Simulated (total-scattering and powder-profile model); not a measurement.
# CaSe: G(r) from the crystal structure

CaSe in the cubic space group Fm3̄m, with a = 5.912 Å. G(r) = 4πr(ρ(r) − ρ₀) was simulated for X-rays from the atoms' positions and thermal motion, cut at Q = 30 Å⁻¹ as a measurement would be.

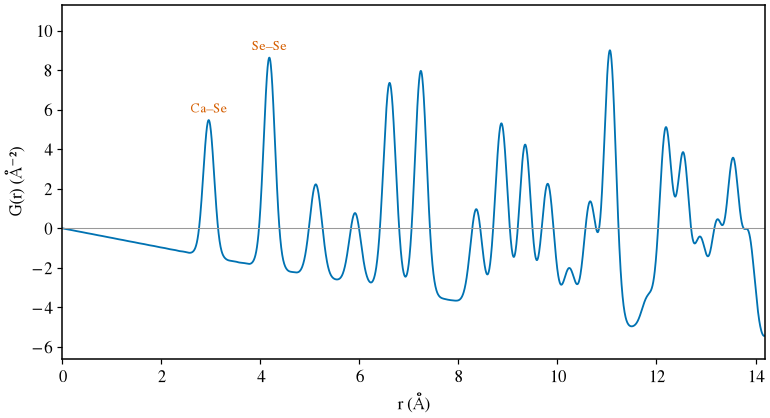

The first peak, at 2.96 Å, comes from Ca–Se pairs: in the structure Ca has six Se neighbours at 2.96 Å. Next come Ca–Ca pairs at 4.18 Å and Se–Se pairs at 4.18 Å. With X-rays a pair counts by the product of its electrons: Se–Se weighs 2.9 times as much as Ca–Ca. Below the first distance there are no pairs, so G(r) falls along −4πρ₀r, here with ρ₀ = 0.039 atoms/Å³.
